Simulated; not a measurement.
# MgF2 (P4_2/mnm): Cs_Mg, q = +1, part 2 of 2

Wanted: the geometry of Cs_Mg at charge +1 in MgF2 (P4_2/mnm), and the states that it brings. We take a cell of 72 host atoms with 1 Mg taken out and 1 Cs put in.

Plane-wave PAW DFT, PBEsol; relaxation and single points of a defect supercell at fixed charge in a uniform background.

So far: Starting point; Relaxation, PBEsol.

## 2. Relaxation, PBEsol (continued)

Level of this step: plane-wave PAW DFT, PBEsol; relaxation of all atoms of a defect supercell at fixed charge in a uniform background; PAW set soft_1.

Relaxation path:

```
step  energy less that of the first step (eV)  largest force component (eV/Å)
   1                                   0.0000                          6.1642
   2                                  -4.4914                          2.1757
   3                                  -5.9891                          0.5056
   4                                  -6.0978                          0.2171
   5                                  -6.1280                          0.0316
   6                                  -6.1284                          0.0084
   7                                  -6.1284                          0.0039
   8                                  -6.1284                          0.0042
   9                                  -6.1285                          0.0081
  10                                  -6.1286                          0.0095
  11                                  -6.1288                          0.0450
  12                                  -6.1294                          0.0269
  13                                  -6.1325                          0.0837
  14                                  -6.1355                          0.0122
  15                                  -6.1355                          0.0122
```

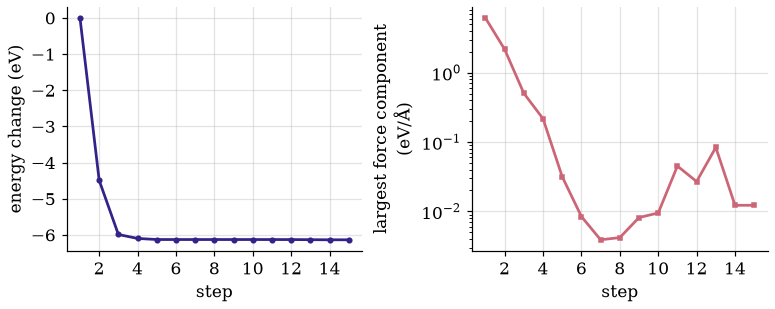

Energy and largest force along the relaxation.

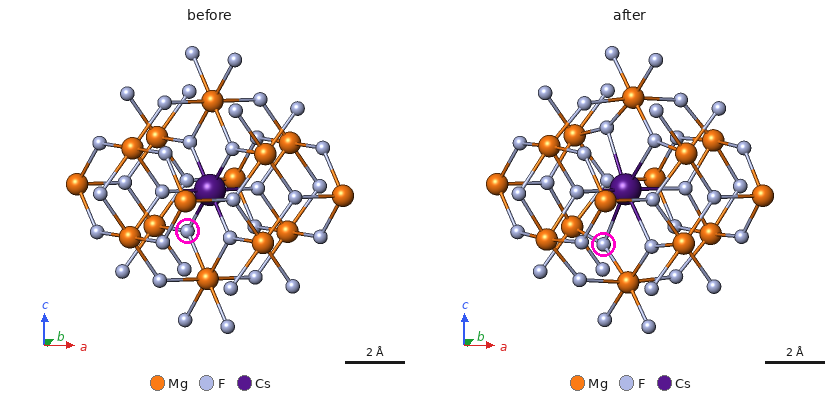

Before and after: the atoms that start within 5 Å of the centre. F28, which moves most, is ringed if it is among them.

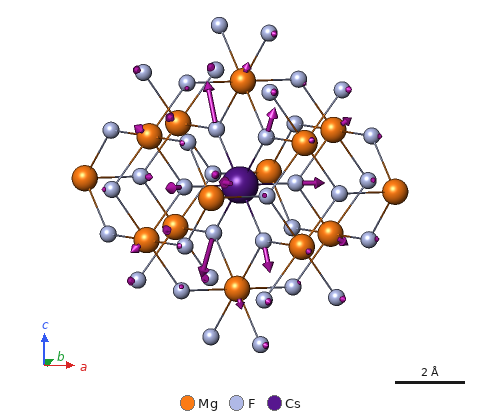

Displacements in the relaxation from the typed sites near the centre, exaggerated, the mean shift taken out; the longest in the cell stands for 0.52 Å.

The atoms that moved most (Å, from the sites as typed, ahead of the random displacement, the mean shift of all atoms taken out):

```
atom      dx      dy      dz  length
 F28  -0.144   0.144  -0.481   0.522
 F34  -0.141   0.147   0.481   0.522
 F48   0.088  -0.088  -0.295   0.320
 F54   0.091  -0.084   0.294   0.320
 F15  -0.131  -0.253  -0.001   0.285
 F71   0.250   0.129   0.001   0.281
Cs68  -0.182   0.179   0.000   0.256
 Mg7  -0.086  -0.107  -0.079   0.158
```

The largest force component ends at 0.0122 eV/Å, within the tolerance of 0.02 eV/Å. The energy fell by 6.14 eV, counted from the randomly displaced start.

Neighbours of Cs68 at the end:

```
atom  distance (Å)
 F15         2.286
 F71         2.287
 F28         2.363
 F34         2.363
 F54         2.474
 F48         2.474
 F35         3.188
 F33         3.190
Mg62         3.201
Mg56         3.201
```

## 3. Single point

The relaxed structure is kept and the sampling changed to a 2×2×2 shifted mesh. This run also reports how far each state near the gap is spread, and the spin density at the nuclei.

The sampling is now a 2×2×2 shifted mesh.

qp1_M2.point/input.yaml reads:

```yaml
crystal:
  checkpoint: "../qp1_M2.relax.run"
  host: checkpoint
total_charge: 1
basis:
  ecutwfc: 420
  xc_grid: 2
hamiltonian:
  xc: pbesol
  pseudopotentials: { kind: paw, paw: { folder: soft_1 }, xc_functional: pbe }
kpoints:
  mp_grid: { grid: [2, 2, 2], shift: [0.5, 0.5, 0.5] }
magnetization:
  spin_polarized: true
  initial_magnetization: 2
  spin_locking: { lock_magnetization: hard }
scf:
  occupations: { method: fermi_dirac, width: 0.01 }
  max_iter: 60
output:
  forces: true
  eigenvalues: true
  charged_corrections:
    epsilon: [2.03, 2.03, 2.06]
    static_epsilon: [5.73, 5.73, 4.84]
    defect_position: [0.5, 0.5, 0.666667]
  eigenstates: { localisation: true }
  populations: true
  efg: {}
checkpoint:
  read: "../qp1_M2.relax.run"
  write: "../qp1_M2.point.run"
  compress: false
  write_wavefunctions: false
  write_every: 100000
```

Launch:

```
dft run input.yaml --threads 4 --pin off --max-ram 15073MiB --backend cpu --events-out ev --progress --plain --runs-dir out
```

Numbers of over 12 decimals in the logs are rounded to 6 here.

The log of the run:

```text
[...]
crystal.checkpoint: the structure is that of <dir>, a `relax` run, at its step 15: its result, under pbesol at a charge of 1 e; 72 atoms read, 0 with a starting moment; crystal.structure_sha256 for this input is
Cs: output.efg is read without spin–orbit coupling, which moves field gradients at and beside such atoms by some per cent and up to a factor of two; PAW files take it under magnetization.noncollinear and magnetization.spin_orbit
[...]
Crystal: 72 atoms, lattice volume = 791.292 Å³
Basis set: ecut = 420 eV, 15483 PW (Γ), exchange–correlation on 128×128×128 points (8 copies of the dense FFT grid, shifted against one another)
Bands: 360, of which v1, the nominal top of the filled ones, is band 287 counted from 1 (286 counted from 0)
Symmetry: 1 space group operations
[...]
k-points: 4 of 8 (time reversal used)
[...]
Starting moments: Σ|m| = 2 μB on 72 of 72 sites; this step starts from the density that it was given
[...]
SCF iter   8: F=-88099.140186 eV  HF=-88099.140186 eV  |F-HF|=2.87e-9  |Δ(HF+E_count)|=   2.72e-9  Δρ=7.52e-7 (↑4.05e-7 ↓7.52e-7)  dr2=7.86e-9  dr2_m=5.53e-10  M=2.000 μB ∫|m|=2.120 μB  ethr=1.12e-11  ⟨swp⟩=3.0  Hψ=6432  notcnv=0
SCF 1 converged in 8 iterations: F = -88099.140186 eV  dr2 = 7.86e-9
[...]
SCF converged after 8 iterations
Stability checked in part: among states of this total moment the steps that led to this state did not find it unstable. No probe was made; neither looks for a lower state of another moment (fixed_total_moment; see scf.lower_state_search)
Magnetization: 2.0000 μB (288.0000 up, 286.0000 down)
Absolute magnetization: 2.1151 μB (∫|ρ↑−ρ↓|, with the PAW one-centre terms)
[...]
Per-site moments (μB) at R_I (Å): [(-9.054385845925408e-6, 0.818266), (4.737134482902092e-6, 0.808573), (0.000251999, 0.823124), [... 69 left out ...]
Free energy (F): -88099.140186 eV
[...]
Internal energy: -88099.140186 eV  (E = F + TS)
E sigma→0 (E₀):  -88099.140186 eV
Entropy (-TS):   -0.000000 eV (-0.000 meV/atom)
Fermi energy:    2.828729 (↑ 6.392389, ↓ 2.828707) eV
[...]
--- Forces (eV/Å), atoms counted from 1 ---
  atom   1  Mg     0.00864942     0.00552712     0.00367258
  atom   2  Mg     0.00188392    -0.00522209    -0.00466726
  [... 12 atoms left out ...]
  atom  15  F     -0.00224977    -0.00373179     0.00599784
  [... 12 atoms left out ...]
  atom  28  F     -0.00312800     0.00508235    -0.00012557
  [... 5 atoms left out ...]
  atom  34  F     -0.00480764     0.00320541    -0.00119557
  atom  35  F     -0.00035786     0.00341223    -0.00120891
  [... 12 atoms left out ...]
  atom  48  F      0.00451449    -0.00273428     0.00191111
  [... 5 atoms left out ...]
  atom  54  F      0.00455102    -0.00920586    -0.00179733
  [... 1 atom left out ...]
  atom  56  Mg    -0.00055921    -0.00174122     0.00918113
  [... 5 atoms left out ...]
  atom  62  Mg     0.00193089    -0.00257544    -0.00606806
  [... 5 atoms left out ...]
  atom  68  Cs    -0.00477211     0.00238031    -0.00053464
  [... 2 atoms left out ...]
  atom  71  F      0.00421024     0.00555053    -0.00676552
  [... 1 atom left out ...]
  max |Σ_I F_I| component: 7.71e-6 eV/Å
--- PAW observables at the nuclei: V_zz in 10²¹ V/m², potentials from the cell's mean, atoms counted from 1 ---
  [... 28 lines on atoms farther from the defect left out ...]
  atom  15  F  V_zz =   +12.117956   η = 0.6552   by run symmetry: allowed
            electrostatic potential = -734.692930 V   contact ρ = 3117.804334 e/Å³   contact ρ_s (e/Å³): all electrons +0.528187, valence +1.038868
  [... 24 lines on atoms farther from the defect left out ...]
  atom  28  F  V_zz =    +6.681475   η = 0.9799   by run symmetry: allowed
[...]
atom  34  F  V_zz =    +6.683688   η = 0.9796   by run symmetry: allowed
[...]
atom  35  F  V_zz =    -3.739848   η = 0.2335   by run symmetry: allowed
[...]
atom  48  F  V_zz =    -5.761297   η = 0.8626   by run symmetry: allowed
[...]
atom  54  F  V_zz =    -5.756203   η = 0.8622   by run symmetry: allowed
[...]
atom  56  Mg V_zz =    -0.849341   η = 0.5992   by run symmetry: allowed
[...]
atom  62  Mg V_zz =    -0.849423   η = 0.5981   by run symmetry: allowed
[...]
atom  68  Cs V_zz =   -83.793999   η = 0.2229   by run symmetry: allowed
[...]
atom  71  F  V_zz =   +12.126270   η = 0.6543   by run symmetry: allowed
[...]
F Makov-Payne    = n/a  (the rows are of the electrons' constant alone; dft place-levels tells what screens the charge)
[...]
--- Band table (eV; the first three rows and the last of 8) ---
[...]
[... further k-points left out ...]
--- Löwdin populations: 72 sites ---
  site symbol       q [e]    m [muB]
     0     Mg      8.3425    -0.0000
     1     Mg      8.3410    -0.0001
  [... 12 atoms left out ...]
    14      F      7.5903     0.2519
  [... 12 atoms left out ...]
    27      F      7.6273     0.2045
  [... 5 atoms left out ...]
    33      F      7.6272     0.2046
    34      F      7.7674     0.0032
  [... 12 atoms left out ...]
    47      F      7.6838     0.1336
  [... 5 atoms left out ...]
    53      F      7.6840     0.1333
  [... 1 atom left out ...]
    55     Mg      8.3430    -0.0010
  [... 5 atoms left out ...]
    61     Mg      8.3430    -0.0010
  [... 5 atoms left out ...]
    67     Cs      7.5457     0.5851
  [... 2 atoms left out ...]
    70      F      7.5903     0.2518
  [... 1 atom left out ...]
  spilling = 0.004313 (of n_electrons = 574.000000)
```

The job ended after 2.8 min (4 threads of Arm Neoverse V2, shared host; peak memory 5.4 GiB; 11 min of CPU time).

In the SCF lines HF is the Harris–Foulkes energy and dr2 the Hartree energy of the density residual, in eV; the loop may stop once dr2 is under the threshold and the program's other checks hold. Hψ counts applications of the Hamiltonian.

Under PBEsol at a 2×2×2 shifted mesh the largest force component on this structure is 0.01 eV/Å.

From eigenstates.tsv, first k-point; energies on the run's zero. The participation number counts the atoms that a state is spread over, of 72; bands count from 0.

```
spin  band  energy (eV)  occupation  participation  largest share on  share
down   280        2.211        1.00           12.6               F24   0.22
down   281        2.265        1.00           29.2               F47   0.06
down   282        2.289        1.00           17.3               F65   0.11
down   283        2.355        1.00           18.8               F24   0.08
down   284        2.481        1.00           29.6               F24   0.07
down   285        2.677        1.00           11.6              Cs68   0.15
down   286        2.981        0.00            4.8              Cs68   0.29
down   287        3.111        0.00            6.7              Cs68   0.24
down   288       10.178        0.00           68.8               F33   0.02
down   289       11.357        0.00           52.3               F33   0.04
down   290       11.385        0.00           54.4               F18   0.03
  up   282        2.261        1.00           28.1               F60   0.06
  up   283        2.281        1.00           17.3                F4   0.11
  up   284        2.336        1.00           15.7               F48   0.10
  up   285        2.387        1.00           19.8              Cs68   0.12
  up   286        2.511        1.00           34.3               F58   0.05
  up   287        2.611        1.00            9.5              Cs68   0.19
  up   288       10.166        0.00           68.8               F33   0.02
  up   289       11.345        0.00           52.4               F33   0.04
  up   290       11.371        0.00           54.8               F18   0.03
  up   291       11.514        0.00           55.2               F11   0.03
  up   292       12.271        0.00           49.0              Cs68   0.06
```

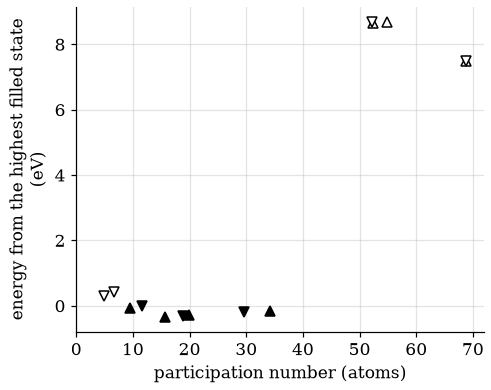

States next to the filling edge at the first k-point: energy against spread. Filled marks are occupied, open marks empty; triangles up and down are the spins.

Under PBEsol at the first k-point of a 2×2×2 shifted mesh, the highest filled state is spin down, spread over 12 of 72 atoms, and the lowest empty one, 0.30 eV above it, is spin down, spread over 5 of 72 atoms.

Valence electrons by atom (Löwdin), nearest atoms first, with the excess over far atoms of the same element, which can also hold differences between inequivalent host sites (the log counts sites from 0):

```
atom  distance from the centre (Å)  electrons  excess
Cs68                          0.26      7.546       -
 F15                          2.26      7.590  -0.180
 F71                          2.26      7.590  -0.180
 F48                          2.31      7.684  -0.086
 F54                          2.31      7.684  -0.086
 F28                          2.51      7.627  -0.143
 F34                          2.51      7.627  -0.143
Mg62                          3.19      8.343   0.001
```

The largest moments in the atoms' spheres: Cs68 0.38, F15 0.25, F71 0.25, F34 0.20, F28 0.20, F48 0.13 μB.

Contact couplings A = (2/3) μ0 ge μB gN μN ρs / (2S h), for each element's most abundant magnetic isotope:

```
atom  isotope  distance from the centre (Å)  contact spin density (e/Å³)  A (MHz)
 F15      19F                          2.26                        0.528    164.7
 F71      19F                          2.26                        0.528    164.6
 F28      19F                          2.51                        0.166     51.9
 F34      19F                          2.51                        0.166     51.8
 F54      19F                          2.31                        0.129     40.3
 F48      19F                          2.31                        0.129     40.2
Cs68    133Cs                          0.26                       -0.377    -16.5
 F17      19F                          4.61                       0.0528     16.5
 F69      19F                          4.61                       0.0527     16.4
 F21      19F                          4.77                      0.00806      2.5
```

From the caveats of place-levels on the PBEsol run of this state at a 2×2×2 shifted mesh, each cut to its opening words:

- charge +1 (2 μB): it parts from the run at its places by a charge that spreads by about 1.7 Å along one vector (1.6 Å or more is wide), by its potential at epsilon [2.03, 2.03, [...]
- charge +1 (2 μB): its alignment with the host at atomic sites is doubtful: the mean over the far sites moves by +0.1085 eV from their farther parts to their nearer, more than [...]
- charge +1 (2 μB): its displacements don't fall off away from the defect: farther atoms stand 0.033 Å off the host's places

## 4. Results

```
charge                                                                 : +1
total moment                                                           : 2.00 μB, locked in the input
energy over the lowest state of this charge, uncorrected               : 0.07 eV
energy gained in the first finished relaxation of this state as set up : 6.14 eV, from the randomly displaced start
largest displacement from the ideal sites                              : 0.52 Å
neighbours of Cs68                                                     : F 2.29, F 2.29, F 2.36, F 2.36, F 2.47, F 2.47 Å
correction by place-levels, image charge and alignment (PBEsol)        : 0.66 eV
move of Cs68 off its site                                              : 0.26 Å
highest filled state at the first k-point                              : spin down, spread over 12 of 72 atoms
lowest empty state at the first k-point                                : 0.30 eV above it, spin down, spread over 5 of 72 atoms
largest moment in an atom's sphere                                     : 0.38 μB on Cs68
largest contact hyperfine coupling                                     : 165 MHz (19F, F15)
```

At charge +1 the cell relaxes by 6.14 eV from its start (a figure that depends in part on that start) in its first finished relaxation; after the last one (PBEsol) atoms stand up to 0.52 Å from the ideal sites; at the first k-point the highest filled state is spread over 12 of 72 atoms and the lowest empty one lies 0.30 eV above it. place-levels (PBEsol) holds charge +1 at 0 μB (lowest) and 2 μB (0.08 eV over the lowest), and puts (+1/0) at 0.23 eV above the valence top, with a gap of 6.89 eV. Another run of this charge, with another spin or start, lies 0.07 eV lower under PBEsol at a 2×2×2 shifted mesh, a margin that sampling or further relaxation can turn. The energy fell by 6.135 eV from the randomly displaced start; against the sites as typed, F28 ends farthest off, by 0.52 Å, once the mean shift is taken out. Limits: PBEsol makes the gap too small and tends to spread out bound carriers; spin–orbit coupling, which can matter with heavy atoms, is left out.

[Logs are printed without paths, hosts, clocks, repeated set-up lines and the standing remarks that a program may print on its own settings, such as how far it seeks lower states.]

[Hosts, paths, dates, database ids (printed as entryN), source tags and the programs' standing remarks are cut or masked in the printed files.]

[A defect's name tells the site on which it was built; relaxed atoms can leave that site.]

[For some hosts the program warned that the k-mesh of the response run may be too coarse for force constants and the static dielectric constant; such warnings are not shown here.]
